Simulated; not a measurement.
## Electronic structure of AlN in real space

```
Al N
1.0
     4.42547    0.00000    0.00000
     0.00000    0.00000   -4.42547
     0.00000    4.42547    0.00000
Al N
4 4
Direct
  0.50000 0.50000 0.00000
  0.00000 0.50000 0.50000
  0.00000 0.00000 0.00000
  0.50000 0.00000 0.50000
  0.25000 0.75000 0.25000
  0.75000 0.75000 0.75000
  0.75000 0.25000 0.25000
  0.25000 0.25000 0.75000
```

Space group F-43m; a structure from a database of computed crystals, not necessarily the ambient phase; computed pressure about −3 GPa in this cell.

These are results of Kohn-Sham DFT of a periodic cell, PBE, built-in PAW large core, not measurements.

In a PAW calculation such maps are meaningful between the atoms, not at the nuclei.

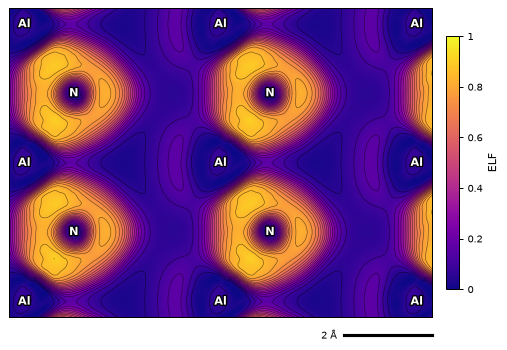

Figure 1. ELF on the (110) plane of the conventional cell.

### Interpret the plot.

- The plane passes through Al and N nuclei.
- Al–N (1.92 Å): the ELF peaks at about 0.90 between the atoms (a polar covalent bond).

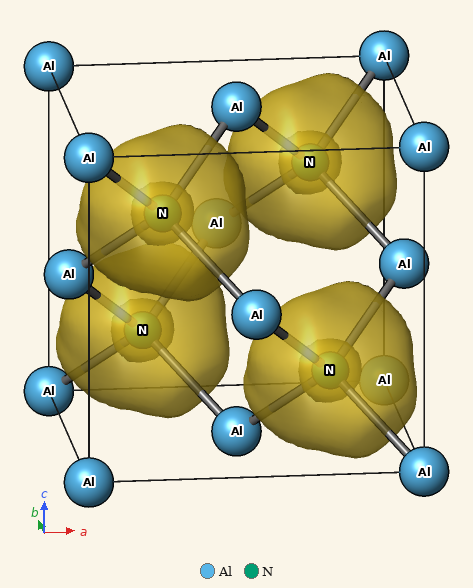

Figure 2. Isosurface of the electron localisation function at 0.65 (yellow), seen at an oblique angle. Core shells and regions of very low density are left out. Sticks mark near contacts.

### What do the ELF domains correspond to?

The surface consists of four regions on N in which the atom's valence shell and bonds are merged, counted in one cell of 8 atoms. Any copies at cell faces, edges or corners count once.

### Does the calculation give a band gap?

It is gapped, with a Kohn–Sham gap of 3.3 eV on the k-point mesh, an upper bound to the gap of this method.

The PBE single point behind this (2 atoms in its input) took 0.66 s on 2 threads of Intel Xeon at 2.6 GHz (Ice Lake), with a peak memory of 0.34 GiB. Command: `dft run input.yaml --threads 2 --pin off --max-ram 5120MiB --backend cpu --events-out ev --progress --plain --runs-dir out`. The host was shared, so the time is rough. The program was a development build.
